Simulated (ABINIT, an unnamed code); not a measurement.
## MoSe2 (P6_3/mmc): G0W0 on several meshes in ABINIT

Wanted: mesh dependence and cost of G0W0 for MoSe2 (P6_3/mmc).

Method: PBE and many-body steps on it, plane waves, in ABINIT 10.8.3.

The database entry behind the starting cell has ideal inner coordinates that were not refined, so it need not match the best structure at ambient conditions.

**1. Set-up**

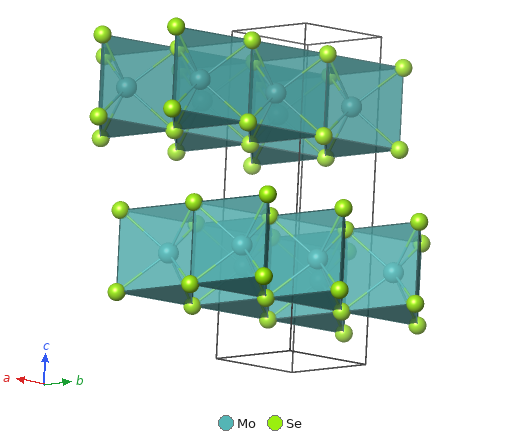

Start, viewed from a free direction; molybdenum teal, selenium green. 3×2×1 cells are drawn. Some periodic images of atoms are drawn too.

The cell and positions come from the Crystallography Open Database and are kept as given unless a step says otherwise.

**2. Empty states on the mesh, 3×3×1 mesh, 299 bands**

This step: ABINIT 10.8.3; DFT, PBE, plane waves, norm-conserving pseudopotentials.

The sums over transitions need many empty states on a uniform mesh; this step solves for them.

run.abi

```
acell 3*1.0 Angstrom
rprim 
  3.287999999975 0.000000000006 0.000000000000
  -1.643999999993 2.847491527619 0.000000000000
  0.000000000000 0.000000000000 12.900000000000
ntypat 2
znucl 42 34
natom 6
typat 1 1 2 2 2 2
xred 
  0.333333333333 0.666666666667 0.250000000000
  0.666666666667 0.333333333333 0.750000000000
  0.333333333333 0.666666666667 0.625000000000
  0.666666666667 0.333333333333 0.125000000000
  0.333333333333 0.666666666667 0.875000000000
  0.666666666667 0.333333333333 0.375000000000
pp_dirpath "pseudos"
pseudos "Mo.upf, Se.upf"
ecut 48
ngkpt 3 3 1
nshiftk 1
shiftk 0 0 0
kptopt 1
chksymbreak 0
iscf -2
irdden 1
istwfk *1
nband 299
nbdbuf 26
tolwfr 1e-09
nstep 60
prtvol 0
indata_prefix "in"
outdata_prefix "out"
tmpdata_prefix "tmp"
```

The run is started by

```bash
$ OMP_NUM_THREADS=1 mpirun -n 3 abinit run.abi > log
```

Numbers of over 12 decimals in the logs are rounded to 6 here.

Output:

```text
.Version 10.8.3 of ABINIT. v10.8.2 released Aug 2026.

 Symmetries : space group P6_3/m m c (#194); Bravais hP (primitive hexag.)
[... echo of the input left out ...]
== DATASET  1 ==================================================================
-   mpi_nproc: 3, omp_nthreads: 1 (-1 if OMP is not activated)

--- !DatasetInfo
iteration_state: {dtset: 1, }
dimensions: {natom: 6, nkpt: 3, mband: 299, nsppol: 1, nspinor: 1, nspden: 1, mpw: 12966, }
cutoff_energies: {ecut:  48.0, pawecutdg:  -1.0, }
[...]
3.05247    3.05633    3.05633    3.06458    3.06458    3.07495    3.09185    3.09673
   3.09673    3.10367    3.14294    3.16540    3.16571    3.17838    3.19591    3.19713
   3.20187    3.20879    3.21305
 prteigrs : prtvol=0 or 1, do not print more k-points.

== END DATASET(S) ==============================================================
================================================================================

 -outvars: echo values of variables after computation  --------
            nband         299
             nkpt           3
          spgroup         194
 [... the other variables as echoed above ...]

 Calculation completed.
```

Elapsed: 3.9 min, on 3 MPI ranks of Arm Neoverse V1, shared host; peak memory 0.5 GiB.

Numbers from this step:

```
gap                                                           : 0.8933 eV
k of the valence top                                          : 0, 0, 0
k of the conduction bottom                                    : 0.3333, 0.3333, 0
least direct gap                                              : 1.376 eV
k points computed                                             : 3
lowest point of the top converged band, above the valence top : 71.0868 eV
```

On this mesh the gap is 0.893 eV.

The density comes from a self-consistent run that is not shown.

**3. Screening, 3×3×1 mesh, 148 bands, screening to 114.3 eV**

The RPA dielectric matrix is built and inverted for each q.

This step: RPA screening on PBE, plane waves, norm-conserving pseudopotentials.

Changes to run.abi since step 2:

```diff
@@ -24,10 +24,11 @@
 chksymbreak 0
-iscf -2
-irdden 1
 istwfk *1
-nband 299
-nbdbuf 26
-tolwfr 1e-09
-nstep 60
-prtvol 0
+occopt 1
+irdwfk 1
+optdriver 3
+nband 148
+ecuteps 4.2
+inclvkb 2
+awtr 1
+symchi 1
 indata_prefix "in"
```

The run is started by

```bash
$ OMP_NUM_THREADS=1 mpirun -n 4 abinit run.abi > log
```

Output:

```text
.Version 10.8.3 of ABINIT. v10.8.2 released Aug 2026.

 Symmetries : space group P6_3/m m c (#194); Bravais hP (primitive hexag.)
[... echo of the input left out ...]
== DATASET  1 ==================================================================
-   mpi_nproc: 4, omp_nthreads: 1 (-1 if OMP is not activated)

--- !DatasetInfo
iteration_state: {dtset: 1, }
dimensions: {natom: 6, nkpt: 3, mband: 148, nsppol: 1, nspinor: 1, nspden: 1, mpw: 12966, }
cutoff_energies: {ecut:  48.0, pawecutdg:  -1.0, }
electrons: {nelect:   1.24000000E+02, charge:   0.00000000E+00, occopt:   1.00000000E+00, tsmear:   1.00000000E-02, }

 SCREENING: Calculation of the susceptibility and dielectric matrices

 Based on a program developped by R.W. Godby, V. Olevano, G. Onida, and L. Reining.
 Incorporated in ABINIT by V. Olevano, G.-M. Rignanese, and M. Torrent.
.Using double precision arithmetic ; gwpc =  8

[... cell and pseudopotentials left out ...]
--------------------------------------------------------------------------------

 ==== K-mesh for the wavefunctions ====
 Number of points in the irreducible wedge :     3
[... list of points left out ...]
 Together with 24 symmetry operations and time-reversal symmetry
 yields     9 points in the full Brillouin Zone.

 ==== Q-mesh for the screening function ====
 Number of points in the irreducible wedge :     3
[... list of points left out ...]
 Together with 24 symmetry operations and time-reversal symmetry
 yields     9 points in the full Brillouin Zone.

 setmesh: FFT mesh size selected  =    24x   24x  100
          total number of points  =        57600

 vcoul_init : cutoff-mode = AUXILIARY_FUNCTION
 q-points for optical limit:   1
     1)      0.000010    0.000020    0.000030

- screening: taking advantage of time-reversal symmetry
- Maximum band index for partially occupied states nbvw = 62
- Remaining bands to be divided among processors   nbcw = 86
- Number of bands treated by each node ~21

 Number of electrons calculated from density =  124.0000; Expected =  124.0000
 average of density, n =  0.152139
 r_s =    1.1620
 omega_plasma =   37.6250 [eV]

 calculating chi0 at frequencies [eV] :
  1    0.000000E+00    0.000000E+00
  2    0.000000E+00    3.762497E+01

--------------------------------------------------------------------------------
  q-point number  1        q = ( 0.000000, 0.000000, 0.000000) [r.l.u.]
--------------------------------------------------------------------------------
[... chi0 elements left out ...]
 For q-point:  0.000010 0.000020 0.000030
  dielectric constant =  18.6494
  dielectric constant without local fields =  21.0088

  Average fulfillment of the sum rule on Im[epsilon] for q-point    1 :     35.21  [%]
[... wings left out ...]
  q-point number  2        q = ( 0.333333, 0.000000, 0.000000) [r.l.u.]
--------------------------------------------------------------------------------
[... chi0 elements left out ...]
  Average fulfillment of the sum rule on Im[epsilon] for q-point    2 :     33.03  [%]

 [... 1 further q-points ...]
```

The job ended after 72 s (4 MPI ranks; peak memory 1.8 GiB; 4.8 min of CPU time).

Numbers from this step:

```
ε∞ with local fields, on this mesh, along the program's q direction : 18.65
the same without local fields                                       : 21.01
plasma frequency                                                    : 37.62 eV
plane waves in the screening matrix                                 : 329
```

Local fields lower ε∞ by 11 %. On a Γ-centred mesh this coarse the value itself is usually too large, while a short band sum pulls it down.

**4. 3×3×1**

The self-energy is evaluated for the states that the input lists, and the levels follow from it, in one-shot runs by the linearised quasiparticle equation.

This step: G0W0 on PBE, plane waves, norm-conserving pseudopotentials.

Changes to run.abi since step 3:

```diff
@@ -27,8 +27,17 @@
 irdwfk 1
-optdriver 3
+optdriver 4
 nband 148
+gwcalctyp 0
+ecutsigx 48
+symsigma 1
+nkptgw 2
+kptgw 
+  0.0000000000 0.0000000000 0.0000000000
+  0.3333333333 0.3333333333 0.0000000000
+bdgw 
+  61 64
+  61 64
 ecuteps 4.2
-inclvkb 2
-awtr 1
-symchi 1
+irdscr 1
+ppmodel 1
 indata_prefix "in"
```

Output:

```text
.Version 10.8.3 of ABINIT. v10.8.2 released Aug 2026.

 Symmetries : space group P6_3/m m c (#194); Bravais hP (primitive hexag.)
[... echo of the input left out ...]
== DATASET  1 ==================================================================
-   mpi_nproc: 4, omp_nthreads: 1 (-1 if OMP is not activated)

--- !DatasetInfo
iteration_state: {dtset: 1, }
dimensions: {natom: 6, nkpt: 3, mband: 148, nsppol: 1, nspinor: 1, nspden: 1, mpw: 12966, }
cutoff_energies: {ecut:  48.0, pawecutdg:  -1.0, }
electrons: {nelect:   1.24000000E+02, charge:   0.00000000E+00, occopt:   1.00000000E+00, tsmear:   1.00000000E-02, }

 SIGMA: Calculation of the GW corrections

 Based on a program developped by R.W. Godby, V. Olevano, G. Onida, and L. Reining.
 Incorporated in ABINIT by V. Olevano, G.-M. Rignanese, and M. Torrent.
.Using double precision arithmetic ; gwpc =  8

[... cell and pseudopotentials left out ...]
--------------------------------------------------------------------------------

 ==== K-mesh for the wavefunctions ====
 Number of points in the irreducible wedge :     3
[... list of points left out ...]
 Together with 24 symmetry operations and time-reversal symmetry
 yields     9 points in the full Brillouin Zone.

 ==== Q-mesh for screening function ====
 Number of points in the irreducible wedge :     3
[... list of points left out ...]
 Together with 24 symmetry operations and time-reversal symmetry
 yields     9 points in the full Brillouin Zone.

 vcoul_init : cutoff-mode = AUXILIARY_FUNCTION
 q-points for optical limit:   1
     1)      0.000010    0.000020    0.000030
 setmesh: FFT mesh size selected  =    36x   36x  160
          total number of points  =       207360

 Number of electrons calculated from density =  124.0000; Expected =  124.0000
 average of density, n =  0.152139
 r_s =    1.1620
 omega_plasma =   37.6250 [eV]

 === KS Band Gaps ===
  >>>> For spin  1
   Minimum direct gap =   1.3759 [eV], located at k-point      :   0.3333  0.3333  0.0000
   Fundamental gap    =   0.8933 [eV], Top of valence bands at :   0.0000  0.0000  0.0000
                                       Bottom of conduction at :   0.3333  0.3333  0.0000
 SIGMA fundamental parameters:
 PLASMON POLE MODEL  1
 number of plane-waves for SigmaX                12965
 number of plane-waves for SigmaC and W            329
 number of plane-waves for wavefunctions         12965
 number of bands                                   148
 number of independent spin polarizations            1
 number of spinorial components                      1
 number of k-points in IBZ                           3
 number of q-points in IBZ                           3
 number of symmetry operations                      24
 number of k-points in BZ                            9
 number of q-points in BZ                            9
 number of frequencies for dSigma/dE                 9
 frequency step for dSigma/dE [eV]                0.25
 number of omega for Sigma on real axis              0
 max omega for Sigma on real axis  [eV]           0.00
 zcut for avoiding poles [eV]                     0.10

 EPSILON^-1 parameters (SCR file):
 dimension of the eps^-1 matrix on file            329
 dimension of the eps^-1 matrix used               329
 number of plane-waves for wavefunctions         12965
 number of bands                                   148
 number of q-points in IBZ                           3
 number of frequencies                               2
 number of real frequencies                          1
 number of imag frequencies                          1

 matrix elements of self-energy operator (all in [eV])

 Perturbative Calculation

--- !SelfEnergy_ee
iteration_state: {dtset: 1, }
kpoint     : [   0.000,    0.000,    0.000, ]
spin       : 1
KS_gap     :    2.414
QP_gap     :    2.901
Delta_QP_KS:    0.487
data: !SigmaeeData |
     Band     E0 <VxcDFT>   SigX SigC(E0)      Z dSigC/dE  Sig(E)    E-E0       E
       61   8.363 -14.845 -17.268   2.511   0.801  -0.248 -14.774   0.070   8.434
       62   9.239 -16.940 -17.760   1.441   0.785  -0.274 -16.453   0.487   9.726
       63  11.653 -16.438 -11.846  -3.369   0.796  -0.257 -15.465   0.974  12.627
       64  11.653 -16.438 -11.846  -3.369   0.796  -0.257 -15.465   0.974  12.627

--- !SelfEnergy_ee
iteration_state: {dtset: 1, }
kpoint     : [   0.333,    0.333,    0.000, ]
spin       : 1
KS_gap     :    1.376
QP_gap     :    1.958
Delta_QP_KS:    0.583
data: !SigmaeeData |
     Band     E0 <VxcDFT>   SigX SigC(E0)      Z dSigC/dE  Sig(E)    E-E0       E
       61   8.583 -16.294 -17.494   1.742   0.785  -0.273 -15.868   0.426   9.009
       62   8.756 -16.800 -17.932   1.752   0.785  -0.274 -16.314   0.486   9.242
       63  10.132 -17.558 -12.754  -3.438   0.782  -0.279 -16.490   1.068  11.201
       64  10.132 -17.558 -12.754  -3.438   0.782  -0.279 -16.490   1.068  11.201

== END DATASET(S) ==============================================================
================================================================================

 -outvars: echo values of variables after computation  --------
           etotal      0.0000000000E+00
            nband         148
             nkpt           3
          spgroup         194
 [... the other variables as echoed above ...]

 Calculation completed.
```

The job ended after 14 s (4 MPI ranks; peak memory 1.5 GiB; 55 s of CPU time).

Numbers from this step:

- G0W0 gap on the points computed: 1.475 eV
- starting gap on the mesh: 0.8933 eV
- k of the valence top: 0, 0, 0
- k of the conduction bottom: 0.3333, 0.3333, 0
- Z at the valence top: 0.785
- Z at the conduction bottom: 0.782
- least direct G0W0 gap on the computed points: 1.959 eV

The gap on the mesh goes from 0.89 eV to 1.47 eV, a correction of +0.58 eV.

**5. Empty states on the mesh, 6×6×2 mesh, 162 bands**

This step: DFT, PBE, plane waves, norm-conserving pseudopotentials.

Changes to run.abi since step 4:

```diff
@@ -19,3 +19,3 @@
 ecut 48
-ngkpt 3 3 1
+ngkpt 6 6 2
 nshiftk 1
@@ -24,20 +24,10 @@
 chksymbreak 0
+iscf -2
+irdden 1
 istwfk *1
-occopt 1
-irdwfk 1
-optdriver 4
-nband 148
-gwcalctyp 0
-ecutsigx 48
-symsigma 1
-nkptgw 2
-kptgw 
-  0.0000000000 0.0000000000 0.0000000000
-  0.3333333333 0.3333333333 0.0000000000
-bdgw 
-  61 64
-  61 64
-ecuteps 4.2
-irdscr 1
-ppmodel 1
+nband 162
+nbdbuf 14
+tolwfr 1e-09
+nstep 60
+prtvol 0
 indata_prefix "in"
```

Output:

```text
.Version 10.8.3 of ABINIT. v10.8.2 released Aug 2026.

 Symmetries : space group P6_3/m m c (#194); Bravais hP (primitive hexag.)
[... echo of the input left out ...]
== DATASET  1 ==================================================================
-   mpi_nproc: 4, omp_nthreads: 1 (-1 if OMP is not activated)

--- !DatasetInfo
iteration_state: {dtset: 1, }
dimensions: {natom: 6, nkpt: 14, mband: 162, nsppol: 1, nspinor: 1, nspden: 1, mpw: 12975, }
cutoff_energies: {ecut:  48.0, pawecutdg:  -1.0, }
[...]
1.80977    1.83347    1.84159    1.84159    1.84470    1.84581    1.84802    1.85604
   1.86800    1.86801    1.90211    1.90927    1.90930    1.92008    1.92017    1.92835
   1.92880    1.95294
 prteigrs : prtvol=0 or 1, do not print more k-points.

== END DATASET(S) ==============================================================
================================================================================

 -outvars: echo values of variables after computation  --------
            nband         162
             nkpt          14
          spgroup         194
 [... the other variables as echoed above ...]

 Calculation completed.
```

Elapsed: 5.9 min, on 4 MPI ranks; peak memory 0.9 GiB.

This step gave:

| Property | Result |
| --- | --- |
| gap | 0.8933 eV |
| k of the valence top | 0, 0, 0 |
| k of the conduction bottom | 0.3333, 0.3333, 0 |
| least direct gap | 1.376 eV |
| k points computed | 14 |
| lowest point of the top converged band, above the valence top | 36.73 eV |

On this mesh the gap is 0.893 eV.

(Continued in part 2 of 2.)

[Paths, hosts, dates, memory and timing lines, banners, echoed tables and standing remarks are left out of the program output.]

[Logs are printed without paths, hosts, clocks, repeated set-up lines and the standing remarks that a program may print on its own settings, such as how far it seeks lower states.]

[Runs of the session that timed out or met a known fault of the program may be left out.]

[Hosts, paths, dates, database ids (printed as entryN), source tags and the programs' standing remarks are cut or masked in the printed files.]

[G0W0 gaps are taken among the corrected bands and points alone; a level outside them can change the order at an edge.]

[Where the unnamed code stands beside ABINIT at settings called matched, ABINIT's density can come from a denser mesh and the files from another edition; pairs whose starting gaps differed by over 0.03 eV were left out, so agreement reads better than it is.]
